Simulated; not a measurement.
# GeNO (doublet): inputs that go wrong

3 inputs are run for GeNO (doublet) as typed; the log has to tell whether the result can be used and what must change.

Program: an electronic-structure code, Gaussian basis. Level of theory: the settings change from run to run. These are calculated values, not measurements.

19 further runs of the same task are left out: 6 that didn't finish, 13 set aside as unsound or not needed. Runs told in other sessions of the task aren't counted.

### 1 What is computed

The geometry is a PBE0/def2-TZVP stationary point (not a proven minimum). No spin-orbit coupling is included. The filled d shell of Ge may be among the frozen orbitals whatever the setting's name suggests.

3 atoms, charge 0, spin multiplicity 2.

Atoms are counted from 1 here; the program's logs count them from 0.

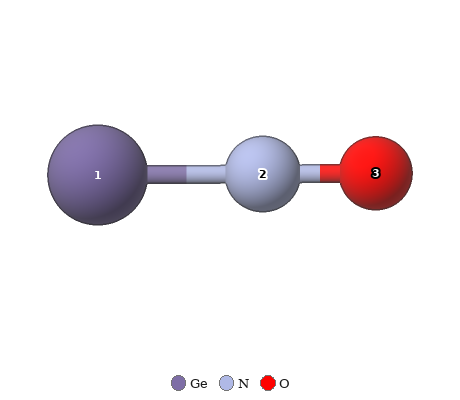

The geometry (germanium purple, nitrogen light blue, oxygen red); atoms are numbered from 1 in the order of the file.

As a file:

```
Ge    0.00000    0.00000    1.55460
N     0.00000    0.00000   -0.18270
O     0.00000    0.00000   -1.37190
```

### 2 Input 1

in.yaml reads:

```yaml
crystal:
  periodic: [false, false, false]
  atoms:
    - {symbol: Ge, position_ang: [0.000000, 0.000000, 1.554600]}
    - {symbol: N, position_ang: [0.000000, 0.000000, -0.182700]}
    - {symbol: O, position_ang: [0.000000, 0.000000, -1.371900]}
basis:
  gaussian: {orbitals: STO-3G}
magnetization: {spin_polarized: false, initial_magnetization: 1}
correlation: {method: mp2, frozen_orbitals: {Ge: 20}}
```

Command:

```
$ dft run in.yaml --threads 1 --pin off --events-out ev --progress --plain --max-ram 2393MiB
```

The program printed:

```text
Functional definition: HF
  name "HF"
  cite "Fock, Z. Phys. 61, 126 (1930) doi:10.1007/BF01340294"
  parent pbe
  exchange = exact_x
  correlation = 0
Error: "frozen_orbitals" has no count for N
```

Run time: 0.03 s. Hardware: 1 thread of Intel Xeon Platinum 8259CL at 2.50GHz, shared host.

Diagnosis: The run was refused. The frozen-orbital counts are incomplete or too large. To mend it, leave frozen_orbitals out, or give each element a count that its core has.

### 3 Input 2

in.yaml reads:

```yaml
crystal:
  periodic: [false, false, false]
  atoms:
    - {symbol: Ge, position_ang: [0.000000, 0.000000, 1.554600]}
    - {symbol: N, position_ang: [0.000000, 0.000000, -0.182700]}
    - {symbol: O, position_ang: [0.000000, 0.000000, -1.371900]}
basis:
  gaussian: {orbitals: cc-pVDZ}
magnetization: {spin_polarized: false, initial_magnetization: 2}
correlation: {method: sc_nevpt2, electrons: outside_noble_gas, active_space: {window: {electrons: 7, orbitals: 4}}}
accuracy: high
scf: {lower_state_search: off}
```

Launched as before.

The program printed:

```text
Error: a molecule whose nuclei and cores have a total charge of 47 cannot have a net charge of 0 together with 2 unpaired electrons
```

Wall time 0.03 s (1 thread of Intel Xeon Platinum 8259CL at 2.50GHz, shared host).

**Diagnosis.** The run was refused. The number of unpaired electrons doesn't fit the electron count. To mend it, make charge and initial_magnetization agree.

### 4 Input 3

in.yaml reads:

```yaml
crystal:
  periodic: [false, false, false]
  atoms:
    - {symbol: Ge, position_ang: [0.000000, 0.000000, 1.554600]}
    - {symbol: N, position_ang: [0.000000, 0.000000, -0.182700]}
    - {symbol: O, position_ang: [0.000000, 0.000000, -1.371900]}
basis:
  gaussian: {orbitals: STO-3G}
correlation: {method: sc_nevpt2, electrons: outside_noble_gas, active_space: {window: {electrons: 3, orbitals: 3}}}
scf: {omitted_lower_state_checks: [cluster_reference]}
magnetization: {spin_polarized: true, initial_magnetization: 1}
```

The command is unchanged.

The program printed:

```text
Error: invalid value for `correlation.active_space`: it starts from restricted Hartree–Fock orbitals; set hamiltonian.xc: hf without magnetization.spin_polarized
```

Wall time 0.03 s (1 thread of Intel Xeon Platinum 8259CL at 2.50GHz, shared host).

Diagnosis: The run was refused. An active space is asked on unrestricted orbitals. To mend it, drop spin_polarized: true.

### 5 How the runs ended

```tsv
input	level	ended	cause	time
1	MP2 on ROHF/STO-3G	refused	the frozen-orbital counts are incomplete or too large	0.03 s
2	NEVPT2(7,4)/cc-pVDZ	refused	the number of unpaired electrons doesn't fit the electron count	0.03 s
3	NEVPT2(3,3)/STO-3G	refused	an active space is asked on unrestricted orbitals	0.03 s
```

3 refused.
